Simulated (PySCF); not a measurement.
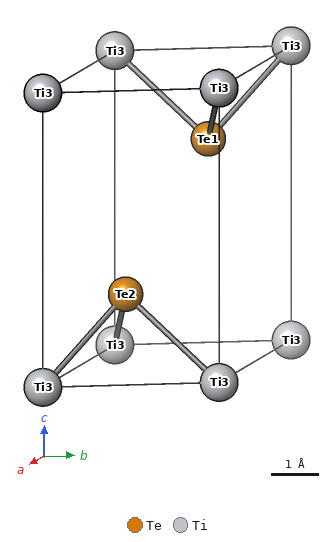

Fig. 1: The structure as given in the input (ball-and-stick view of the cell of the calculation, seen slightly off an axis; atoms are numbered from 1 in the order of the input). An atom can appear more than once, as a periodic image.

## Charges calculation of TiTe2

- system: TiTe2 (P-3m1, 3 atoms in the cell)
- method: Kohn-Sham DFT of a periodic cell in Gaussian orbitals, PBE0(a), DZVP-MOLOPT-HYB/GTH-HYB (UZH), no spin polarisation (PySCF 2.14.0)

The structure derives from an entry of the Crystallography Open Database. It belongs to a series of runs on one base structure; here: exact exchange share = 0.5.

Input file:
```python
import json
import numpy as np
from pyscf.pbc import gto, scf, dft, df

cell = gto.Cell()
cell.basis = {'Te': 'DZVP-MOLOPT-HYB-GTH-q6', 'Ti': 'DZVP-MOLOPT-HYB-GTH-q12'}
cell.pseudo = {'Te': 'GTH-HYB-q6', 'Ti': 'GTH-HYB-q12'}
cell.fromfile('TiTe2.xyz')
cell.ke_cutoff = 179  # hartree
cell.exp_to_discard = 0.02
cell.precision = 1e-08
cell.max_memory = 5040  # MB
cell.verbose = 4
cell.build()

res = {}
kpts = cell.make_kpts([2, 2, 1])
mf = dft.KRKS(cell, kpts, xc='0.5*HF + 0.5*GGA_X_PBE, GGA_C_PBE', exxdiv='ewald')
mf = mf.density_fit()
mf.with_df._cderi = 'cderi.h5'  # three-centre integrals saved by an earlier run on this cell, basis and mesh
mf.conv_tol = 1e-07
mf.max_cycle = 60

mf.kernel()
res.update(converged=bool(mf.converged), e_tot=mf.e_tot, nelec=cell.nelectron, nao=cell.nao, mesh=list(map(int, cell.mesh)), a=cell.lattice_vectors().tolist(), coords=cell.atom_coords().tolist(),
           mo_energy=[np.real(x).tolist() for x in mf.mo_energy], mo_occ=[np.real(x).tolist() for x in mf.mo_occ])
res.update(kpts=cell.get_scaled_kpts(kpts).tolist())
res['parts'] = {k: float(np.real(v)) for k, v in mf.scf_summary.items() if np.isscalar(v)}
json.dump(res, open('results.json', 'w'))
if not mf.converged:
    raise SystemExit('SCF not converged')

print('levels (eV)')
for i, kp in enumerate(res['kpts'][:40]):
    print('k %7.4f %7.4f %7.4f  ' % tuple(kp), ' '.join('%.3f' % (x * 27.211386) for x in res['mo_energy'][i][:17]))

# Mulliken populations
dm, s = np.asarray(mf.make_rdm1()), np.asarray(mf.get_ovlp())
sites = cell.aoslice_by_atom()[:, 2:]
tot = np.einsum('kij,kji->i', dm, s).real / len(kpts)
res['mulliken'] = [cell.atom_charge(i) - tot[a0:a1].sum() for i, (a0, a1) in enumerate(sites)]
print('Mulliken charges', np.round(res['mulliken'], 5))
res['meta_lowdin'] = mf.mulliken_meta()[1].tolist()
res['done'] = True
json.dump(res, open('results.json', 'w'))
```

File TiTe2.xyz:
```
3
Lattice="3.7770000000 0.0000000000 0.0000000000 -1.8885000000 3.2709779501 0.0000000000 0.0000000000 0.0000000000 6.4980000000" Properties=species:S:1:pos:R:3 pbc="T T T"
Te    -0.0000000002      2.1806519668      4.7903256000
Te     1.8885000002      1.0903259833      1.7076744000
Ti     0.0000000000      0.0000000000      0.0000000000
```

Machine: 4 threads of Arm Neoverse V2, 24 GiB of memory available, shared host.

Launched with:
```bash
OMP_NUM_THREADS=4 python -u run.py > log
```

The program's output:
```
Discarded 0 diffused primitive functions, 0 contracted functions

******** <class 'pyscf.pbc.dft.krks.KRKS'> ********
method = KRKS
initial guess = minao
damping factor = 0
level_shift factor = 0
DIIS = <class 'pyscf.scf.diis.CDIIS'>
diis_start_cycle = 1
diis_space = 8
diis_damp = 0
SCF conv_tol = 1e-07
SCF conv_tol_grad = None
SCF max_cycles = 60
direct_scf = True
direct_scf_tol = 1e-13

******** PBC SCF flags ********
N kpts = 4
Exchange divergence treatment (exxdiv) = ewald
    madelung (= occupied orbital energy shift) = 0.22064298453305398
    Total energy shift due to Ewald probe charge = -1/2 * Nelec*madelung = -2.6477158144
DF object = <pyscf.pbc.df.df.GDF object>
XC functionals = 0.5*HF + 0.5*GGA_X_PBE, GGA_C_PBE
small_rho_cutoff = 0
radial grids:
    Treutler-Ahlrichs [JCP 102, 346 (1995); DOI:10.1063/1.469408] (M4) radial grids

becke partition: Becke, JCP 88, 2547 (1988); DOI:10.1063/1.454033
pruning grids: <function nwchem_prune>
grids dens level: 3
symmetrized grids: False
atomic radii adjust function: <function treutler_atomic_radii_adjust>
Set gradient conv threshold to 0.000316228

******** <class 'pyscf.pbc.df.rsdf_builder._RSNucBuilder'> ********
mesh = [13 13 19] (3211 PWs)
ke_cutoff = 10.60370438732285
omega = 0.41260911197691713
exclude_d_aux = False
exclude_dd_block = True
j2c_eig_always = False
has_long_range = True
tot grids = 64098
cell vol = 541.752482  sum(weights) = 541.738257
nelec by numeric integration = 23.999851917859708
init E= -65.2624680082619
  HOMO = 0.114170736439  LUMO = 0.130319028048  gap/eV = 0.43942
nelec by numeric integration = 23.99990128268651
cycle= 1 E= -60.4493381829845  delta_E= 4.81  |g|= 13.4  |ddm|= 11.3

WARN: HOMO 0.751641296121 == LUMO 0.751642749176

nelec by numeric integration = 24.000025142667006
cycle= 2 E= -17.999477135769  delta_E= 42.4  |g|= 13.6  |ddm|= 25.3

WARN: HOMO -0.0425921254872 == LUMO -0.0425919221615

nelec by numeric integration = 23.99988333034357
cycle= 3 E= -51.4795042233301  delta_E= -33.5  |g|= 13.4  |ddm|= 26.1
  HOMO = 0.0424005937166  LUMO = 0.0709625046365  gap/eV = 0.77721
nelec by numeric integration = 23.999892698322
cycle= 4 E= -55.7997129475308  delta_E= -4.32  |g|= 13.4  |ddm|= 4.82
  HOMO = 0.0412051662235  LUMO = 0.070258160218  gap/eV = 0.79057
nelec by numeric integration = 23.99989257072376
cycle= 5 E= -55.6429327537822  delta_E= 0.157  |g|= 13.4  |ddm|= 0.158
  HOMO = 0.0968329888463  LUMO = 0.122770592619  gap/eV = 0.70580
nelec by numeric integration = 23.99991261317804
cycle= 6 E= -55.3236564520864  delta_E= 0.319  |g|= 13.6  |ddm|= 2.19
  HOMO = 0.100871165714  LUMO = 0.123499595049  gap/eV = 0.61575
nelec by numeric integration = 23.99991075746788
cycle= 7 E= -54.6717008873113  delta_E= 0.652  |g|= 13.6  |ddm|= 0.794
  HOMO = 0.361531142086  LUMO = 0.374234477137  gap/eV = 0.34568
nelec by numeric integration = 23.999969813690775
cycle= 8 E= -72.6333323328789  delta_E=  -18  |g|= 3.73  |ddm|= 15.3
  HOMO = 0.302279976605  LUMO = 0.415703152349  gap/eV = 3.08640
nelec by numeric integration = 23.999939053993643
cycle= 9 E= -73.258346832262  delta_E= -0.625  |g|= 2.48  |ddm|= 2.51
  HOMO = 0.313000205284  LUMO = 0.318626664076  gap/eV = 0.15310
nelec by numeric integration = 23.99992533174024
cycle= 10 E= -73.7474725570912  delta_E= -0.489  |g|= 0.698  |ddm|= 3.34
  HOMO = 0.283448816748  LUMO = 0.343347689336  gap/eV = 1.62993
nelec by numeric integration = 23.99991387647134
cycle= 11 E= -73.7851968245108  delta_E= -0.0377  |g|= 0.202  |ddm|=  1.1
  HOMO = 0.286168555109  LUMO = 0.35143209482  gap/eV = 1.77591
nelec by numeric integration = 23.999915579558795
cycle= 12 E= -73.7883019308237  delta_E= -0.00311  |g|= 0.0595  |ddm|= 0.222
  HOMO = 0.286155255505  LUMO = 0.358034828034  gap/eV = 1.95594
nelec by numeric integration = 23.99991630439827
cycle= 13 E= -73.7888063072175  delta_E= -0.000504  |g|= 0.0144  |ddm|=  0.2
  HOMO = 0.286239167286  LUMO = 0.357694167964  gap/eV = 1.94439
nelec by numeric integration = 23.99991633957153
cycle= 14 E= -73.7888282714157  delta_E= -2.2e-05  |g|= 0.00391  |ddm|= 0.0304
  HOMO = 0.286268685624  LUMO = 0.357747599175  gap/eV = 1.94504
nelec by numeric integration = 23.999916343396087
cycle= 15 E= -73.7888308397278  delta_E= -2.57e-06  |g|= 0.000568  |ddm|= 0.0158
  HOMO = 0.286263151552  LUMO = 0.357774375074  gap/eV = 1.94592
nelec by numeric integration = 23.999916352037374
cycle= 16 E= -73.7888309043618  delta_E= -6.46e-08  |g|= 0.000308  |ddm|= 0.00215
  HOMO = 0.286265857754  LUMO = 0.357767263065  gap/eV = 1.94565
```

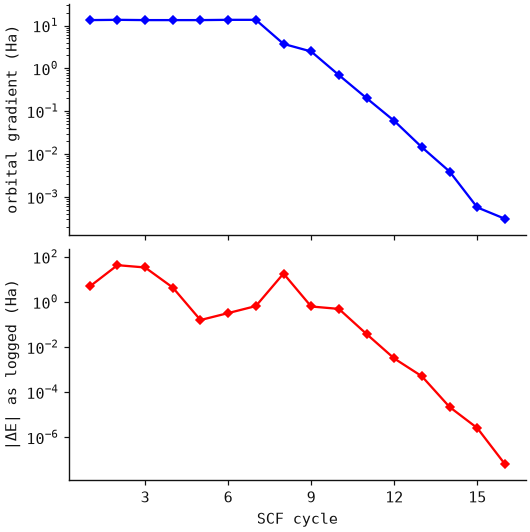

Fig. 2: Convergence of the self-consistent field: orbital gradient and size of the energy change against the SCF cycle. The residual falls almost steadily, with no more than small rises.

```
nelec by numeric integration = 23.999916351649496
Extra cycle  E= -73.7888309071433  delta_E= -2.78e-09  |g|= 0.000429  |ddm|= 0.00192
converged SCF energy = -73.7888309071433
levels (eV)
k  0.0000  0.0000  0.0000   -60.712 -33.761 -33.586 -33.586 -8.034 -6.025 0.231 3.837 3.837 7.415 7.790 7.790 10.350 10.351 10.461 12.771 12.772
k  0.0000  0.5000  0.0000   -60.708 -33.763 -33.668 -33.610 -5.691 -5.553 0.604 2.165 3.384 3.545 3.880 5.253 9.735 11.280 11.696 12.223 13.210
k  0.5000  0.0000  0.0000   -60.708 -33.763 -33.668 -33.610 -5.691 -5.553 0.604 2.165 3.384 3.546 3.880 5.253 9.735 11.280 11.696 12.223 13.210
k  0.5000  0.5000  0.0000   -60.708 -33.763 -33.668 -33.610 -5.691 -5.553 0.604 2.165 3.384 3.546 3.880 5.253 9.735 11.280 11.695 12.223 13.210
Mulliken charges [ 0.13781  0.13727 -0.27508]
 ** Mulliken pop on meta-lowdin orthogonal AOs **
 ** Mulliken pop  **
pop of  0 Te 5s           1.74476
pop of  0 Te 6s           0.10255
pop of  0 Te 5px          1.12589
pop of  0 Te 5py          1.12588
pop of  0 Te 5pz          1.19266
pop of  0 Te 6px          0.24385
pop of  0 Te 6py          0.24385
pop of  0 Te 6pz          0.23187
pop of  0 Te 5dxy         0.00437
pop of  0 Te 5dyz         0.01363
pop of  0 Te 5dz^2        0.00574
pop of  0 Te 5dxz         0.01363
pop of  0 Te 5dx2-y2      0.00438
pop of  1 Te 5s           1.74477
pop of  1 Te 6s           0.10256
pop of  1 Te 5px          1.12602
pop of  1 Te 5py          1.12601
pop of  1 Te 5pz          1.19274
pop of  1 Te 6px          0.24390
pop of  1 Te 6py          0.24389
pop of  1 Te 6pz          0.23189
pop of  1 Te 5dxy         0.00438
pop of  1 Te 5dyz         0.01363
pop of  1 Te 5dz^2        0.00574
pop of  1 Te 5dxz         0.01363
pop of  1 Te 5dx2-y2      0.00438
pop of  2 Ti 3s           1.63226
pop of  2 Ti 4s           1.40670
pop of  2 Ti 5s           0.00755
pop of  2 Ti 3px          1.95326
pop of  2 Ti 3py          1.95326
pop of  2 Ti 3pz          1.95160
pop of  2 Ti 4px          0.15998
pop of  2 Ti 4py          0.15997
pop of  2 Ti 4pz          0.11419
pop of  2 Ti 3dxy         0.48239
pop of  2 Ti 3dyz         0.69565
pop of  2 Ti 3dz^2        0.13038
pop of  2 Ti 3dxz         0.69558
pop of  2 Ti 3dx2-y2      0.48235
pop of  2 Ti 4dxy         0.01553
pop of  2 Ti 4dyz         0.01208
pop of  2 Ti 4dz^2        0.01310
pop of  2 Ti 4dxz         0.01208
pop of  2 Ti 4dx2-y2      0.01553
 ** Mulliken atomic charges  **
charge of    0Te =     -0.05306
charge of    1Te =     -0.05352
charge of    2Ti =      0.10658
```

Key numbers:

- outcome: converged
- space group (tolerance 0.01 Å): P-3m1 (164)
- electrons treated: 24
- free energy: −2007.8964 eV
- total energy: −2007.8964 eV
- Fermi energy: 7.790 eV
- gap on the k-point mesh: 1.95 eV
- wall time: 68 s (CPU time 3.4 min)
- peak memory: 1.1 GiB

Further notes kept with the run: HOMO # == LUMO #. Points of doubt noted for this run: coarse mesh; mesh coarse for exact exchange. So coarse a mesh can miss the band edges, so the true gap of this method can be much smaller, or zero. The k-point mesh is coarse for a cell of this size, so the results may not be converged.
